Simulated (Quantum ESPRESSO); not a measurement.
# Resistivity of Mo from phonon scattering

Mo (space group Im3̄m, No. 229), with a = 3.131 Å. Computed with PBEsol in Quantum ESPRESSO: phonons by linear response on 4 × 4 × 4 wavevectors and couplings interpolated to a 40 × 40 × 40 mesh.

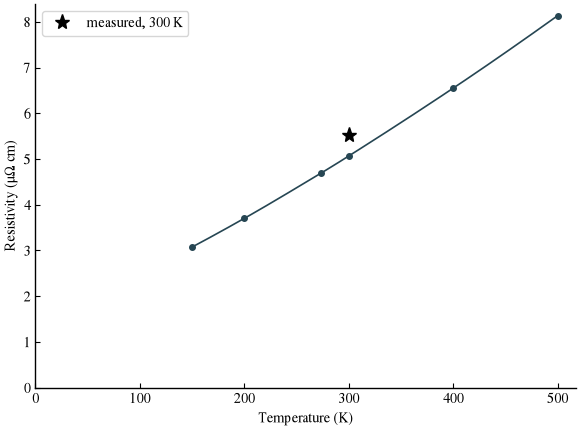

At 300 K scattering by phonons gives 5.07 μΩ cm. The measured resistivity of Mo is 5.52 μΩ cm, so the calculation is 8 % too low. Above room temperature the resistivity rises as T to the power 0.93, almost in proportion to T. Impurities, defects and surfaces, which add to the resistivity of a real sample, are left out.

Measured cost of this study's runs, whether or not they are used above (PBEsol, Mo, 1 atom, cutoff 1088.5 eV), all on 8 MPI ranks of Arm Neoverse N1, shared host:

| program | run | k-mesh | q-mesh | fine q-mesh | dense mesh | wall time |
| --- | --- | --- | --- | --- | --- | --- |
| Quantum ESPRESSO's pw.x | SCF | 12×12×12 | – | – | – | 4.9 s |
| Quantum ESPRESSO's ph.x | phonons by linear response | 12×12×12 | 4×4×4 | – | – | 19 min |
| Quantum ESPRESSO's epw.x | resistivity from the Boltzmann equation | 8×8×8 | 4×4×4 | 20×20×20 | 40×40×40 | 21 min |

Each time is that of one step. Some steps read the files of earlier runs, which need not all be listed here.

[This study's Quantum ESPRESSO runs used version 7.5.]
